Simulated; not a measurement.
# SiC (zinc blende): energy and pressure against volume, part 2 of 2

Aim: for SiC (zinc blende), map energy and pressure against volume.

DFT HSE06, scalar-relativistic, plane waves, PAW.

### Step 8. Volume × 0.8

The input, input.yaml:

```yaml
crystal:
  lattice:
    - [0.0, 2.0237327315, 2.0237327315]
    - [2.0237327315, 0.0, 2.0237327315]
    - [2.0237327315, 2.0237327315, 0.0]
  atoms:
    - { symbol: Si, position: [0.0, 0.0, 0.0] }
    - { symbol: C, position: [0.25, 0.25, 0.25] }
scf:
  occupations: { method: fixed }
output:
  forces: true
  stress: true
  eigenvalues: true
  write_density: true
  write_potential: true
  elf: true
  volumetric_format: npy
hamiltonian:
  xc: hse06
basis:
  ecutwfc: 560
kpoints:
  mp_grid: { grid: [6, 6, 6] }
```

Run with:

```bash
> dft run input.yaml --threads 8 --pin off --max-ram 16384MiB --backend cpu --events-out ev --progress --plain --runs-dir out
```

The log of the run (excerpt; [...] marks lines left out):

```text
Warning: output.stress: scf.convergence.dr2_threshold = 1e-7 eV (the SCF's general default) is looser than the 2e-10 eV advised for a printed stress (1e-10 eV for each atom of the cell: 2). What an SCF threshold leaves in a stress goes as its square root, and in the free energy as the [...]
Warning: output.stress: scf.exx.energy_threshold = 1e-6 eV is looser than the 2e-8 eV advised for a stress under a hybrid functional (1e-8 eV for each atom of the cell: 2). Every SCF of the exchange loop can meet its threshold on dr2 while the loop round them stops early: no threshold on [...]
Warning: RAYON_NUM_THREADS=8 ignored (pool sized by the plan → 8); use --threads N
[...]
Pseudopotentials: kind: paw
Pseudopotential: Si, paw, valence charge 4, recommended cutoff 420 eV (normal), Si.paw
Pseudopotential: C, paw, valence charge 4, recommended cutoff 420 eV (normal), C.paw
Functional definition: HSE06
[...]
davidson cushion auto → on  (no smearing: the cushion is to keep the highest requested band from converging to the state above it; pin scf.eigensolver.cushion to override)
Crystal: 2 atoms, lattice volume = 16.576 Å³
[...]
hybrid outer 1: dexx = +1.948e-3 eV, tail = 2.82e-6 eV
[...]
Frozen-core exchange: fock
[...]
SCF iter   2: F=-886.996342 eV  HF=-886.996342 eV  |F-HF|=3.65e-10  |Δ(HF+E_count)|=   4.33e-9  Δρ=5.30e-6  dr2=4.99e-9  ethr=5.43e-10  ⟨swp⟩=4.0  Hψ=458  notcnv=0
[...]
hybrid outer 2: dexx = +2.280e-8 eV, tail = 1.04e-8 eV, Δε = 1.25e-3 eV (about 1.15e-4 eV left of the loop's levels)
hybrid SCF converged: 2 outer / 7 inner (+3 warm-up), last move |dexx| = 2.28e-8 eV, tail = 1.04e-8 eV
Stability not checked: this state was not tested for a lower state beside it, because the functional holds exact exchange (a hybrid, or Hartree-Fock), whose exchange loop this test does not read (fock_operator; see scf.lower_state_search)
Free energy (F): -886.996342 eV
Frozen-core exchange: fock
[...]
E sigma→0 (E₀):  -886.996342 eV
Fermi energy:    11.831326 eV
[...]
--- Forces (eV/Å), atoms counted from 1 ---
  atom   1  Si     0.00000000    -0.00000000    -0.00000000
  atom   2  C     -0.00000000     0.00000000     0.00000000
[...]
--- Stress (GPa, compression-positive) ---
       75.104267       0.000000      -0.000000
        0.000000      75.104267       0.000000
        0.000000       0.000000      75.104267
  P = ⅓ Tr σ = 75.1043 GPa (751.043 kbar)
--- Band table (eV; the first three rows and the last of 16) ---
  k-point 0: bands = ["-7.0823", "11.8313", "11.8313", "11.8313", "22.1718", "22.3000", "22.3000", "22.3000"]
[...]
```

Wall time 2.1 s (8 threads of Arm Neoverse V2, shared host); peak memory 0.69 GiB.

Axes a, b and c in the maps are those of this run's conventional cell (a, b, c = 4.047, 4.047, 4.047 Å).

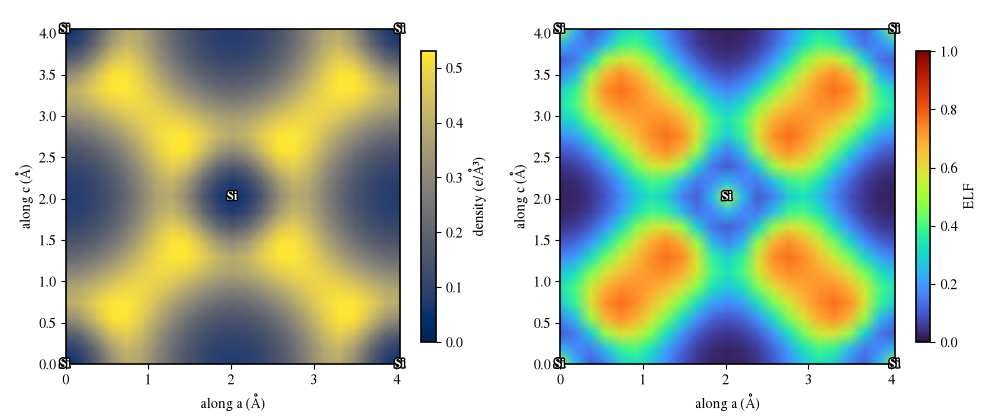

Density (left) and ELF (right) in a lattice plane of the grid's cell (edges 4.05 and 4.05 Å, at 0.000 of the third edge), which holds Si. Only atoms in the plane are labelled. Both are smooth fields of the valence electrons: close to the nuclei they are not physical.

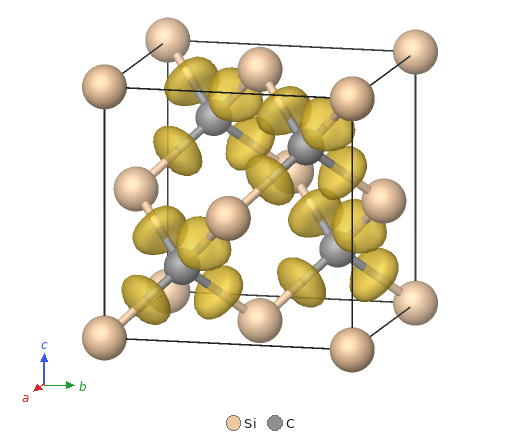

Surface of ELF = 0.85, drawn in one cell.

Maxima of ELF outside the ion cores: 0.93 on the Si–C line, 0.9 Å from Si.

### Step 9. Volume × 0.76

The input, input.yaml:

```yaml
crystal:
  lattice:
    - [0.0, 1.989425549, 1.989425549]
    - [1.989425549, 0.0, 1.989425549]
    - [1.989425549, 1.989425549, 0.0]
  atoms:
    - { symbol: Si, position: [0.0, 0.0, 0.0] }
    - { symbol: C, position: [0.25, 0.25, 0.25] }
scf:
  occupations: { method: fixed }
output:
  forces: true
  stress: true
  eigenvalues: true
hamiltonian:
  xc: hse06
basis:
  ecutwfc: 560
kpoints:
  mp_grid: { grid: [6, 6, 6] }
```

Run with:

```bash
> dft run input.yaml --threads 8 --pin off --max-ram 16384MiB --backend cpu --events-out ev --progress --plain --runs-dir out
```

The log of the run (excerpt; [...] marks lines left out):

```text
Warning: output.stress: scf.convergence.dr2_threshold = 1e-7 eV (the SCF's general default) is looser than the 2e-10 eV advised for a printed stress (1e-10 eV for each atom of the cell: 2). What an SCF threshold leaves in a stress goes as its square root, and in the free energy as the [...]
Warning: output.stress: scf.exx.energy_threshold = 1e-6 eV is looser than the 2e-8 eV advised for a stress under a hybrid functional (1e-8 eV for each atom of the cell: 2). Every SCF of the exchange loop can meet its threshold on dr2 while the loop round them stops early: no threshold on [...]
Warning: RAYON_NUM_THREADS=8 ignored (pool sized by the plan → 8); use --threads N
[...]
[... 4 set-up lines as earlier in the session ...]
[...]
davidson cushion auto → on  (no smearing: the cushion is to keep the highest requested band from converging to the state above it; pin scf.eigensolver.cushion to override)
Crystal: 2 atoms, lattice volume = 15.748 Å³
[...]
hybrid outer 1: dexx = +1.871e-3 eV, tail = 2.71e-6 eV
[...]
Frozen-core exchange: fock
[...]
SCF iter   2: F=-886.540524 eV  HF=-886.540524 eV  |F-HF|=6.90e-10  |Δ(HF+E_count)|=   7.31e-9  Δρ=5.78e-6  dr2=5.60e-9  ethr=1.83e-10  ⟨swp⟩=4.1  Hψ=499  notcnv=0
[...]
hybrid outer 2: dexx = +2.718e-8 eV, tail = 1.16e-8 eV, Δε = 1.26e-3 eV (about 1.19e-4 eV left of the loop's levels)
hybrid SCF converged: 2 outer / 7 inner (+3 warm-up), last move |dexx| = 2.72e-8 eV, tail = 1.16e-8 eV
Stability not checked: this state was not tested for a lower state beside it, because the functional holds exact exchange (a hybrid, or Hartree-Fock), whose exchange loop this test does not read (fock_operator; see scf.lower_state_search)
Free energy (F): -886.540524 eV
Frozen-core exchange: fock
[...]
E sigma→0 (E₀):  -886.540524 eV
Fermi energy:    12.585682 eV
[...]
--- Forces (eV/Å), atoms counted from 1 ---
  atom   1  Si     0.00000000    -0.00000000     0.00000000
  atom   2  C     -0.00000000     0.00000000    -0.00000000
[...]
--- Stress (GPa, compression-positive) ---
      102.057765       0.000000      -0.000000
        0.000000     102.057765       0.000000
       -0.000000       0.000000     102.057765
  P = ⅓ Tr σ = 102.0578 GPa (1020.578 kbar)
--- Band table (eV; the first three rows and the last of 16) ---
  k-point 0: bands = ["-6.8081", "12.5857", "12.5857", "12.5857", "23.5471", "23.5471", "23.5471", "23.5994"]
[...]
```

It took 2 s on 8 threads of Arm Neoverse V2, shared host; peak memory 0.66 GiB.

### Step 10. Energy and pressure against volume

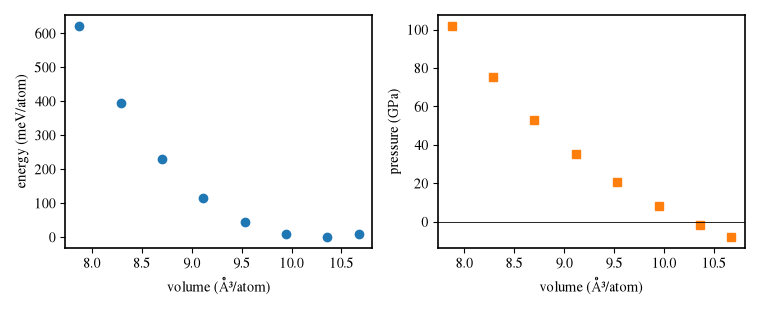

Energy and pressure against volume.

### Step 11. Results

What follows sums up all 2 parts.

```
step  volume (Å³/atom)  pressure (GPa)  energy above the lowest (meV/atom)  gap on the mesh (eV)   time
   2             10.67            -8.0                                 9.6                  2.25  2.6 s
   3             10.36            -1.7                                 0.0                  2.23  2.7 s
   4              9.95             8.3                                 8.1                  2.20  2.5 s
   5              9.53            20.4                                44.7                  2.17  2.3 s
   6              9.12            35.2                               115.9                  2.14  2.1 s
   7              8.70            53.1                               229.4                  2.10  2.1 s
   8              8.29            75.1                               394.3                  2.06  2.1 s
   9              7.87           102.1                               622.2                  2.01    2 s
```

One third-order fit doesn't meet energies and pressures over this whole range closely enough, so no modulus is quoted. Against the measured gap of SiC, 2.39 eV (quoted in “Silicon carbide diodes for neutron detection”, 2020, arxiv:2009.14696), the calculated 2.23 eV is off by -0.16 eV. 2 values of this kind are on record in papers (2.39 to 2.4 eV); this one was drawn at random among those near their median. It is a Kohn-Sham gap, without temperature or zero-point motion.
